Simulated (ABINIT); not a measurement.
**CaF2 (Fm-3m): least direct gap against volume**

The cell of CaF2 (Fm-3m) is scaled evenly and the response computed anew at each volume, on one mesh. The atoms keep their fractional positions.

The structure is cubic, space group Fm-3m (No. 225). The conventional cell has a = 5.462 Å, b = 5.462 Å, c = 5.462 Å, α = 90.00°, β = 90.00°, γ = 90.00°. Ca on site a has 8 F at 2.37 Å as nearest neighbours. Around F on site c lie 4 Ca at 2.37 Å.

Method: ABINIT 10.8.3, LDA, independent particles, k-mesh 10×10×10, Lorentzian half width 0.04 eV.

Launch of the response step: `optic optic.abi`. The series took 3.6 min in all, its band step included, on 4 threads of Arm Neoverse V2 (shared host).

```
V/V₀  V (Å³, primitive cell)  least direct gap (eV)
0.94                   38.29                      ?
0.97                   39.52                  7.393
1.00                   40.74                  7.206
1.03                   41.96                  7.029
1.06                   43.18                  6.861
```

For small changes the quantity should be close to linear in ln V.

Working, on the rows shown:

| x = ln(V/V₀) | y = least direct gap |
| --- | --- |
| -0.0304592 | 7.393 |
| 0 | 7.206 |
| 0.0295588 | 7.029 |
| 0.0582689 | 6.861 |

Means: x̄ = 0.014342, ȳ = 7.1223. Σ(x − x̄)(y − ȳ) = -0.02623, Σ(x − x̄)² = 0.004374. Slope = -0.02623 / 0.004374 = -5.996; intercept = ȳ − slope · x̄ = 7.2082. The line misses the rows shown by at most 0.0022 eV.

Q: What does the fit predict for the withheld row, and how well does it do?

A: At x = -0.061875 the line gives y = 7.5792 eV. The run gave 7.590 eV, so the extrapolation is off by 0.011 eV, 1.5 % of the range in the table.

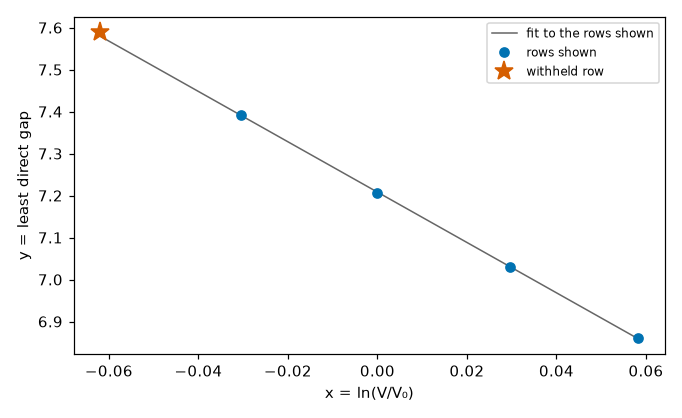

Between the rows on either side of x = 0 the slope is (7.029 − 7.393) / (0.029559 − (-0.030459)) = -6.065. That is a volume deformation potential of -6.1 eV: the least direct gap on this mesh widens by 61 meV for each per cent of compression. LDA gaps are as a rule too small.

[Logs are printed without paths, hosts, clocks, repeated set-up lines and the standing remarks that a program may print on its own settings, such as how far it seeks lower states.]
